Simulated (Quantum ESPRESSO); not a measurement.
# Aluminum: heat capacity C_V against temperature, fitted and tested on a withheld row

System: Aluminum, 1 Al in the cell, space group Fm-3m. Cell as run: a = 2.813, b = 2.813, c = 2.813 Å, angles 60.0, 60.0, 60.0°, 1 atoms. From the study “Aluminum (Fm-3m): from the cell to the phonon bands”.

Method: DFT LDA, scalar-relativistic, plane waves, PseudoDojo norm-conserving pseudopotentials (Quantum ESPRESSO 7.5). Settings shared by all rows: cutoff 48 Ry, 16×16×16 k-mesh, Marzari-Vanderbilt occupations, smearing width 0.02 Ry, 4×4×4 q-mesh, acoustic sum rule “crystal”, DOS mesh 20×20×20. These are harmonic frequencies at zero temperature: anharmonic shifts and linewidths and thermal expansion are left out.

Harmonic thermodynamic functions per atom, summed over the density of states scaled to three modes an atom; melting is ignored.

Computed values, one withheld:

```tsv
temperature (K)	heat capacity C_V (J/mol-atom/K)
0	0.00
50	3.29
100	12.19
200	20.30
300	22.70
400	23.64
500	?
600	24.35
700	24.50
800	24.61
900	24.68
1000	24.73
```

Fit the rows given and predict the heat capacity C_V at temperature = 500 K.

**Law.** At high temperature the harmonic heat capacity approaches 3R as C_V = 3R (1 − Θ²/20T² + b/T⁴), a parabola in 1/T², with Θ the second-moment Debye temperature. Only rows above 0.85 × 3R are used. In symbols, C_V = c0 + c1 w + c2 w², w = 10⁴/T², with heat capacity C_V in J/mol-atom/K.

**Fit.** Least squares on 7 rows gives c0 = 24.9456, c1 = -21.8376 and c2 = 14.6775.

```tsv
temperature (K)	w	computed	fit	computed − fit
300	0.11111	22.70	22.700	0.000
400	0.0625	23.64	23.638	0.002
600	0.027778	24.35	24.350	0.000
700	0.020408	24.50	24.506	-0.006
800	0.015625	24.61	24.608	0.002
900	0.012346	24.68	24.678	0.002
1000	0.01	24.73	24.729	0.001
```

The intercept, 24.95, stands against 3R = 24.94 J/(mol K). From the linear term, Θ = √(−20 × 10⁴ c1 / c0) = 418 K.

**Prediction.** At temperature = 500 K, w = 0.04, so the law predicts 24.096 J/mol-atom/K. The computed value is 24.10 J/mol-atom/K, within one unit of its last digit of the prediction. The row lies between fitted rows, so this is an interpolation. The miss is of the size of the rounding of the printed values.

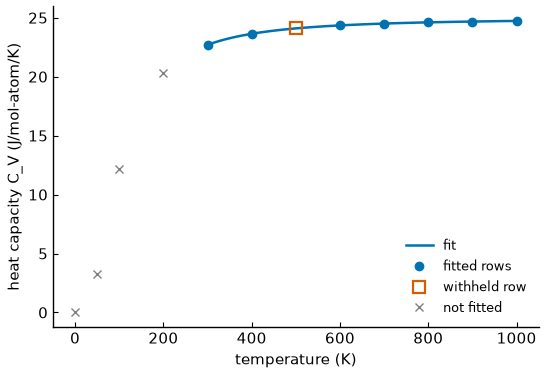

The rows, the fitted law and the withheld row.

Wall times in the study that this comes from, which may hold more runs than are used here (LDA, Al, 1 atom, k-mesh 16×16×16, cutoff 48 Ry), on shared hosts:

| program | run | q-mesh | hardware | wall time |
| --- | --- | --- | --- | --- |
| Quantum ESPRESSO's pw.x | SCF | – | 4 MPI ranks of Arm Neoverse V1 | 2.8 s |
| Quantum ESPRESSO's ph.x | phonons by linear response | 4×4×4 | 4 MPI ranks of Arm Neoverse V1 | 5.9 min |
| Quantum ESPRESSO's matdyn.x | phonon density of states | 4×4×4 | 1 thread of Arm Neoverse V1 | 2.3 s |

Each time is that of one step. Some steps read the files of earlier runs, which need not all be listed here.

[Host names and launcher messages were left out of these logs when they were recorded.]

[Logs are printed without paths, hosts, clocks, repeated set-up lines and the standing remarks that a program may print on its own settings, such as how far it seeks lower states.]

[Hosts, paths, dates, database ids (printed as entryN), source tags and the programs' standing remarks are cut or masked in the printed files.]
